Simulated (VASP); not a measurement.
# Infrared lines of ZrO₂

ZrO₂ (space group Fm3̄m, No. 225); a = 5.031 Å. Zone-centre modes computed with LDA in VASP (14 × 14 × 14 k-points), at the computed lattice constants. Each line is drawn with a width of 10 cm⁻¹, chosen for the plot; the lines are those of transverse modes, and the longitudinal ones of polar modes lie higher.

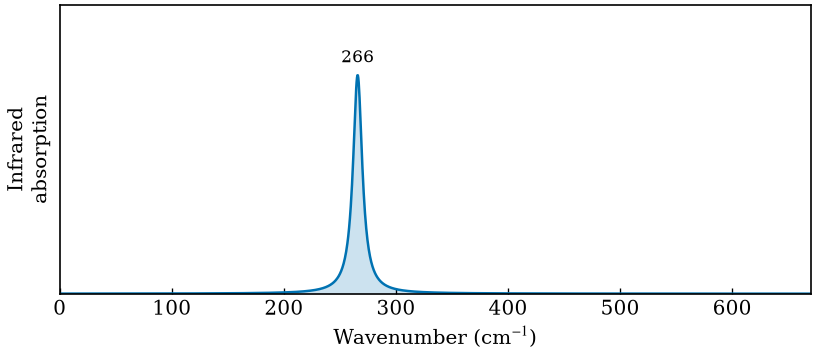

The primitive cell has three atoms, so there are 6 optical modes at the zone centre; they fall on two frequencies. Only the mode at 265.8 cm⁻¹ shows in the infrared spectrum.

Pure ZrO₂ takes this form only at high temperature.

Run time: 4 min on 4 MPI ranks of Intel Xeon 6975P-C (Granite Rapids), shared host (VASP, DFPT phonons and dielectric response, LDA, ZrO2, 3 atoms, k-mesh 14×14×14, cutoff 560 eV).
